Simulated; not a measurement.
**AlGaN₂: a normal mode against strain**

How does the energy of AlGaN₂ (P-4m2, No. 115; 4 atoms in the cell) change over two coordinates at once? A grid of runs gives the map.

Method: DFT PBEsol, scalar-relativistic, plane waves, PAW.

9 further runs of the same task are left out: 9 set aside as unsound or not needed.

### 1 The structure to begin with

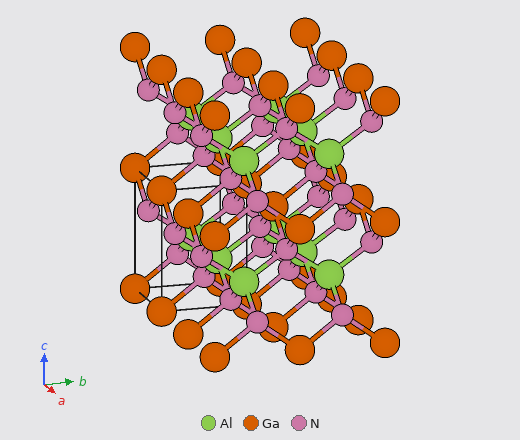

Start, viewed slightly off an axis; aluminium green, gallium orange, nitrogen pink. 3×2×2 cells are drawn. Atoms on the faces are drawn again on the opposite ones.

Structure file:

```cif
data_structure
_symmetry_space_group_name_H-M 'P-4m2'
_symmetry_Int_Tables_number 115
_cell_length_a 3.1427
_cell_length_b 3.1427
_cell_length_c 4.4229
_cell_angle_alpha 90.000
_cell_angle_beta 90.000
_cell_angle_gamma 90.000
_cell_volume 43.68
loop_
_atom_site_label
_atom_site_type_symbol
_atom_site_symmetry_multiplicity
_atom_site_Wyckoff_symbol
_atom_site_fract_x
_atom_site_fract_y
_atom_site_fract_z
_atom_site_occupancy
Al1 Al 1 c 0.50000 0.50000 0.50000 1
Ga1 Ga 1 a 0.00000 0.00000 0.00000 1
N1 N 2 g 0.50000 0.00000 0.73965 1
```

It goes back to an entry of the Materials Project, which need not be the stable form.

It is the result of an earlier relaxation at this level (volume 10.92 Å³/atom; gap on the mesh: 2.78 eV).

### 2 Plan of the scan

The energy is mapped over a normal mode and a strain (zone-centre modes of the cell shown) (x along [1 0 0], y along [0 1 0], z along [0 0 1] of the conventional cell).

- amplitude of mode 4 (252 cm⁻¹), largest displacement in the unstrained cell: 11 values from −0.149 to 0.149 Å
- strain +e along z and -e/2 along x and y: 7 values from −7.00 to 7.00 %

Nothing else is relaxed (the pattern is fixed in fractional coordinates). Energies count from the relaxed high-symmetry cell. Points are written as (first, second).

The modes come from a phonon run on the reference cell, made beforehand.

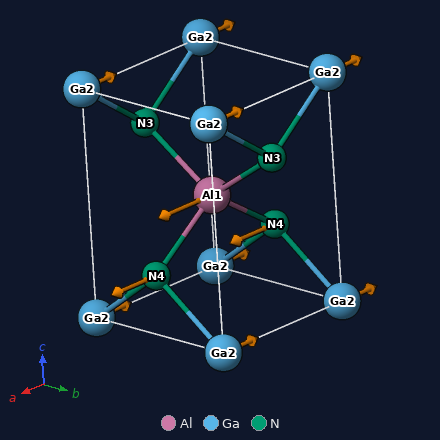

The reference structure; orange arrows give the pattern of the mode.

Displacement patterns for an amplitude of 1 (Å):

```csv
atom,x1,y1,z1
Al1,1.000,0.000,0.000
Ga2,-0.540,0.000,0.000
N3,-0.100,0.000,0.000
N4,0.863,0.000,0.000
```

Below, 8 of the grid's runs; all are launched alike.

### 3 The run at (0.000 Å, −2.33 %)

input.yaml reads:

```yaml
crystal:
  lattice:
    - [3.1792652699, 0.0, 0.0]
    - [0.0, 3.1792652699, 0.0]
    - [0.0, 0.0, 4.3198607998]
  atoms:
    - { symbol: Al, position: [0.5, 0.5, 0.5] }
    - { symbol: Ga, position: [0.0, 0.0, 0.0] }
    - { symbol: "N", position: [0.5, 0.0, 0.7396491362] }
    - { symbol: "N", position: [0.0, 0.5, 0.2603508638] }
basis:
  ecutwfc: 520.0
kpoints:
  mp_grid: { grid: [8, 8, 6] }
hamiltonian:
  xc: pbesol
scf:
  occupations: { method: gaussian, width: 0.05 }
output:
  forces: true
  stress: true
  eigenvalues: true
  write_density: true
  write_potential: true
  elf: true
  volumetric_format: npy
```

The run is started by

```bash
$ dft run input.yaml --threads 1 --pin off --max-ram 2048MiB --backend cpu --events-out ev --progress --plain --runs-dir out
```

The log of the run, cut to the lines that bear on the results:

```text
Warning: RAYON_NUM_THREADS=1 ignored (pool sized by the plan → 1); use --threads N
[...]
Pseudopotentials: kind: paw
Pseudopotential: Al, paw, valence charge 3, recommended cutoff 420 eV (normal), Al.paw
Pseudopotential: Ga, paw, valence charge 13, recommended cutoff 420 eV (normal), Ga.paw
Pseudopotential: N, paw, valence charge 5, recommended cutoff 420 eV (normal), N.paw
Functional definition: PBEsol
[...]
Crystal: 4 atoms, lattice volume = 43.664 Å³
Basis set: ecut = 520 eV, 1181 PW (Γ), exchange–correlation on 48×48×72 points (8 copies of the dense FFT grid, shifted against one another)
Bands: 17, of which v1, the nominal top of the filled ones, is band 13 counted from 1 (12 counted from 0)
Symmetry: 8 space group operations
Space group: P-4m2 (ITA 115), of the structure as read, at distance tolerance 3.5e-5 Å
k-points: 60 of 384 (time reversal used)
[...]
SCF iter   1: F=—  HF=-5028.757906 eV  |F-HF|=—  |Δ(HF+E_count)|=         —  Δρ=1.11e-2  dr2=5.48e-2  ethr=1.77e-3  ⟨swp⟩=5.4  Hψ=5077  notcnv=0
[...]
SCF iter   6: F=-5028.742289 eV  HF=-5028.742289 eV  |F-HF|=1.69e-9  |Δ(HF+E_count)|=   4.17e-9  Δρ=4.88e-6  dr2=7.66e-9  ethr=3.85e-10  ⟨swp⟩=8.0  Hψ=6912  notcnv=0
[...]
SCF converged after 6 iterations
Free energy (F): -5028.742289 eV
[...]
E sigma→0 (E₀):  -5028.742289 eV
Fermi energy:    9.658694 eV
[...]
--- Forces (eV/Å), atoms counted from 1 ---
  atom   1  Al    -0.00000000     0.00000000     0.00000000
  atom   2  Ga    -0.00000000     0.00000000     0.00000000
  atom   3  N      0.00000000     0.00000000    -0.05892261
  atom   4  N      0.00000000     0.00000000     0.05892261
[...]
--- Stress (GPa, compression-positive) ---
       -1.421374       0.000000      -0.000000
        0.000000      -1.421374       0.000000
       -0.000000       0.000000       2.612009
  P = ⅓ Tr σ = -0.0769 GPa (-0.769 kbar)
--- Band table (eV; the first three rows and the last of 60) ---
  k-point 0: bands = ["-7.1889", "-5.7644", "-4.7299", "-4.7299", "-4.6817", "-4.5126", "-3.2439", "2.9806", "5.7680", "5.7680", "8.1668", "8.2481", "8.2481", "11.0686", "11.6303", "15.4119", "19.5077"]
[...]
```

Run time: 6 s. Hardware: 1 thread of Arm Neoverse V2, shared host; peak memory 0.36 GiB.

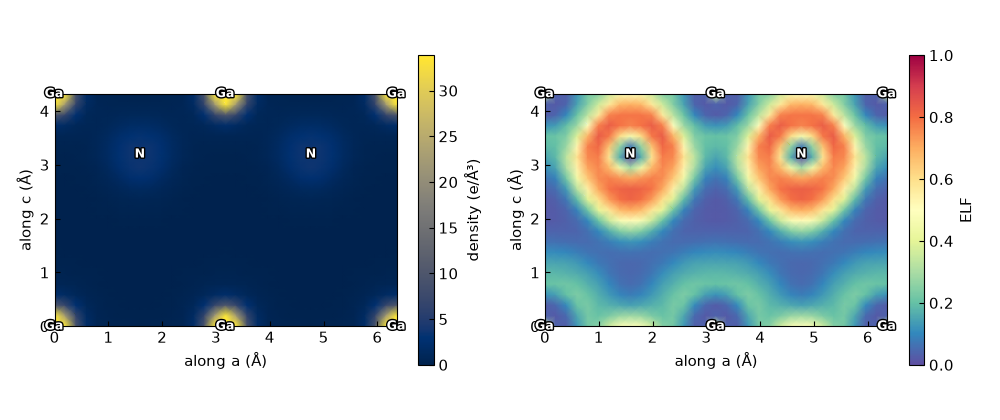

Density (left) and ELF (right) in a lattice plane of the grid's cell (edges 3.18 and 4.32 Å, at 0.000 of the third edge), which holds Ga and N. Only atoms in the plane are labelled; the density scale stops at 33.88 e/Å³. Both are smooth fields of the valence electrons: close to the nuclei they are not physical.

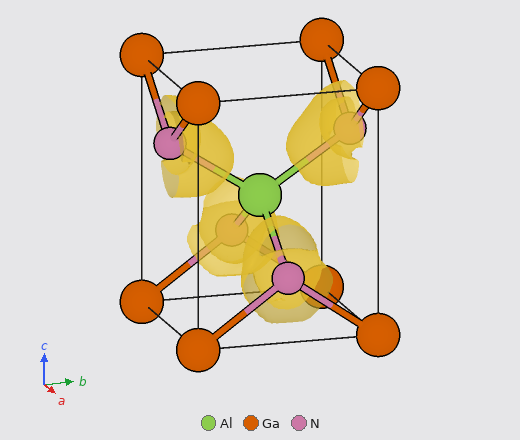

Surface of ELF = 0.77, drawn in one cell.

Maxima of ELF outside the ion cores: 0.90 on the N–Al line, 0.7 Å from N; 0.83 in the shell around N, 0.7 Å from N.

That is 13 meV from the zero.

### 4 Grid point (−0.089 Å, 0.00 %)

input.yaml reads:

```yaml
crystal:
  lattice:
    - [3.1426533583, 0.0, 0.0]
    - [0.0, 3.1426533583, 0.0]
    - [0.0, 0.0, 4.4229147126]
  atoms:
    - { symbol: Al, position: [0.4715527009, 0.5, 0.5] }
    - { symbol: Ga, position: [0.0153658916, 0.0, 0.0] }
    - { symbol: "N", position: [0.5028507563, 0.0, 0.7396491362] }
    - { symbol: "N", position: [-0.024540209, 0.5, 0.2603508638] }
basis:
  ecutwfc: 520.0
kpoints:
  mp_grid: { grid: [8, 8, 6] }
hamiltonian:
  xc: pbesol
scf:
  occupations: { method: gaussian, width: 0.05 }
output:
  forces: true
  stress: true
  eigenvalues: true
```

The run is started by

```bash
$ dft run input.yaml --threads 1 --pin off --max-ram 2048MiB --backend cpu --events-out ev --progress --plain --runs-dir out
```

The log of the run, cut to the lines that bear on the results:

```text
Warning: RAYON_NUM_THREADS=1 ignored (pool sized by the plan → 1); use --threads N
[...]
[... 5 set-up lines as earlier in the session ...]
[...]
Crystal: 4 atoms, lattice volume = 43.682 Å³
Basis set: ecut = 520 eV, 1181 PW (Γ), exchange–correlation on 48×48×72 points (8 copies of the dense FFT grid, shifted against one another)
Bands: 17, of which v1, the nominal top of the filled ones, is band 13 counted from 1 (12 counted from 0)
Symmetry: 2 space group operations
Space group: Pm (ITA 6), of the structure as read, at distance tolerance 3.5e-5 Å
k-points: 130 of 384 (time reversal used)
[...]
SCF iter   6: F=-5028.701725 eV  HF=-5028.701725 eV  |F-HF|=2.75e-9  |Δ(HF+E_count)|=   8.96e-9  Δρ=4.63e-6  dr2=8.16e-9  ethr=3.85e-10  ⟨swp⟩=5.0  Hψ=10357  notcnv=0
[...]
SCF converged after 6 iterations
Free energy (F): -5028.701725 eV
[...]
E sigma→0 (E₀):  -5028.701725 eV
Fermi energy:    9.669485 eV
[...]
--- Forces (eV/Å), atoms counted from 1 ---
  atom   1  Al     0.56016992     0.00000000     0.02556430
  atom   2  Ga    -0.78597565     0.00000000     0.07921265
  atom   3  N     -0.02936844     0.00000000    -0.05708807
  atom   4  N      0.25517427     0.00000000    -0.04768671
[...]
--- Stress (GPa, compression-positive) ---
       -0.290123       0.000000      -1.086392
        0.000000      -0.257738       0.000000
       -1.086369       0.000000       0.312355
  P = ⅓ Tr σ = -0.0785 GPa (-0.785 kbar)
--- Band table (eV; the first three rows and the last of 130) ---
  k-point 0: bands = ["-7.1959", "-5.7771", "-4.7373", "-4.7361", "-4.6936", "-4.5351", "-3.3780", "2.7286", "5.9520", "5.9619", "8.0744", "8.2666", "8.3012", "11.0377", "11.7037", "15.7648", "19.4417"]
[...]
```

Wall time 9.4 s (1 thread of Arm Neoverse V2, shared host); peak memory 0.41 GiB.

That is 54 meV from the zero.

### 5 The run at (0.000 Å, 7.00 %)

input.yaml reads:

```yaml
crystal:
  lattice:
    - [3.0326604908, 0.0, 0.0]
    - [0.0, 3.0326604908, 0.0]
    - [0.0, 0.0, 4.7325187425]
  atoms:
    - { symbol: Al, position: [0.5, 0.5, 0.5] }
    - { symbol: Ga, position: [0.0, 0.0, 0.0] }
    - { symbol: "N", position: [0.5, 0.0, 0.7396491362] }
    - { symbol: "N", position: [0.0, 0.5, 0.2603508638] }
basis:
  ecutwfc: 520.0
kpoints:
  mp_grid: { grid: [8, 8, 6] }
hamiltonian:
  xc: pbesol
scf:
  occupations: { method: gaussian, width: 0.05 }
output:
  forces: true
  stress: true
  eigenvalues: true
```

The run is started by

```bash
$ dft run input.yaml --threads 1 --pin off --max-ram 2048MiB --backend cpu --events-out ev --progress --plain --runs-dir out
```

The log of the run, cut to the lines that bear on the results:

```text
[...]
SCF converged after 6 iterations
Free energy (F): -5028.611038 eV
[...]
E sigma→0 (E₀):  -5028.611038 eV
Fermi energy:    9.811345 eV
[...]
--- Forces (eV/Å), atoms counted from 1 ---
  atom   1  Al    -0.00000000     0.00000000     0.00000000
  atom   2  Ga    -0.00000000     0.00000000     0.00000000
  atom   3  N      0.00000000    -0.00000000     0.16026433
  atom   4  N      0.00000000     0.00000000    -0.16026433
[...]
--- Stress (GPa, compression-positive) ---
        5.741760       0.000000       0.000000
        0.000000       5.741760       0.000000
        0.000000       0.000000     -11.082535
  P = ⅓ Tr σ = 0.1337 GPa (1.337 kbar)
--- Band table (eV; the first three rows and the last of 60) ---
  k-point 0: bands = ["-7.1518", "-5.7811", "-4.6781", "-4.6781", "-4.6483", "-4.5171", "-3.6717", "2.0523", "6.5691", "6.5691", "7.7948", "8.5244", "8.5244", "11.0975", "12.2295", "16.9600", "19.5420"]
[...]
```

It took 4.4 s on 1 thread of Arm Neoverse V2, shared host; peak memory 0.35 GiB.

On the map this point reads 145 meV.

### 6 Point (−0.119 Å, 7.00 %)

input.yaml reads:

```yaml
crystal:
  lattice:
    - [3.0326604908, 0.0, 0.0]
    - [0.0, 3.0326604908, 0.0]
    - [0.0, 0.0, 4.7325187425]
  atoms:
    - { symbol: Al, position: [0.4620702679, 0.5, 0.5] }
    - { symbol: Ga, position: [0.0204878554, 0.0, 0.0] }
    - { symbol: "N", position: [0.5038010084, 0.0, 0.7396491362] }
    - { symbol: "N", position: [-0.0327202786, 0.5, 0.2603508638] }
basis:
  ecutwfc: 520.0
kpoints:
  mp_grid: { grid: [8, 8, 6] }
hamiltonian:
  xc: pbesol
scf:
  occupations: { method: gaussian, width: 0.05 }
output:
  forces: true
  stress: true
  eigenvalues: true
```

The run is started by

```bash
$ dft run input.yaml --threads 1 --pin off --max-ram 2048MiB --backend cpu --events-out ev --progress --plain --runs-dir out
```

The log of the run, cut to the lines that bear on the results:

```text
[...]
SCF converged after 6 iterations
Free energy (F): -5028.533177 eV
[...]
E sigma→0 (E₀):  -5028.533177 eV
Fermi energy:    9.807774 eV
[...]
--- Forces (eV/Å), atoms counted from 1 ---
  atom   1  Al     0.62729180     0.00000000     0.04689393
  atom   2  Ga    -0.88370968     0.00000000     0.12779169
  atom   3  N     -0.03115678     0.00000000     0.06304327
  atom   4  N      0.28757835     0.00000000    -0.23772592
[...]
--- Stress (GPa, compression-positive) ---
        5.217407       0.000000      -0.970553
        0.000000       5.275456       0.000000
       -0.970518       0.000000     -10.664397
  P = ⅓ Tr σ = -0.0572 GPa (-0.572 kbar)
--- Band table (eV; the first three rows and the last of 130) ---
  k-point 0: bands = ["-7.1532", "-5.7701", "-4.6943", "-4.6889", "-4.6615", "-4.5348", "-3.6869", "2.0605", "6.5871", "6.6024", "7.8109", "8.4967", "8.5504", "11.0649", "12.1865", "16.9084", "19.2159"]
[...]
```

Run time: 9.1 s. Hardware: 1 thread of Arm Neoverse V2, shared host; peak memory 0.41 GiB.

That is 222 meV from the zero.

### 7 Point (−0.119 Å, 0.00 %)

Changes to input.yaml since step 6:

```diff
@@ -2,5 +2,5 @@
   lattice:
-    - [3.0326604908, 0.0, 0.0]
-    - [0.0, 3.0326604908, 0.0]
-    - [0.0, 0.0, 4.7325187425]
+    - [3.1426533583, 0.0, 0.0]
+    - [0.0, 3.1426533583, 0.0]
+    - [0.0, 0.0, 4.4229147126]
   atoms:
```

The run is started by

```bash
$ dft run input.yaml --threads 1 --pin off --max-ram 2048MiB --backend cpu --events-out ev --progress --plain --runs-dir out
```

The log of the run, cut to the lines that bear on the results:

```text
[...]
SCF converged after 6 iterations
Free energy (F): -5028.659712 eV
[...]
E sigma→0 (E₀):  -5028.659712 eV
Fermi energy:    9.666435 eV
[...]
--- Forces (eV/Å), atoms counted from 1 ---
  atom   1  Al     0.74491084     0.00000000     0.04511384
  atom   2  Ga    -1.04992257     0.00000000     0.14002249
  atom   3  N     -0.03838884     0.00000000    -0.10192331
  atom   4  N      0.34340091     0.00000000    -0.08320943
[...]
--- Stress (GPa, compression-positive) ---
       -0.505587       0.000000      -1.446126
        0.000000      -0.438364       0.000000
       -1.446096       0.000000       0.547695
  P = ⅓ Tr σ = -0.1321 GPa (-1.321 kbar)
--- Band table (eV; the first three rows and the last of 130) ---
  k-point 0: bands = ["-7.1975", "-5.7737", "-4.7444", "-4.7424", "-4.7026", "-4.5449", "-3.3859", "2.7314", "5.9599", "5.9773", "8.0803", "8.2533", "8.3144", "11.0184", "11.6825", "15.7511", "19.4213"]
[...]
```

Wall time 9.3 s (1 thread of Arm Neoverse V2, shared host); peak memory 0.41 GiB.

Energy on the map's scale: 96 meV.

(Continued in part 2 of 2.)
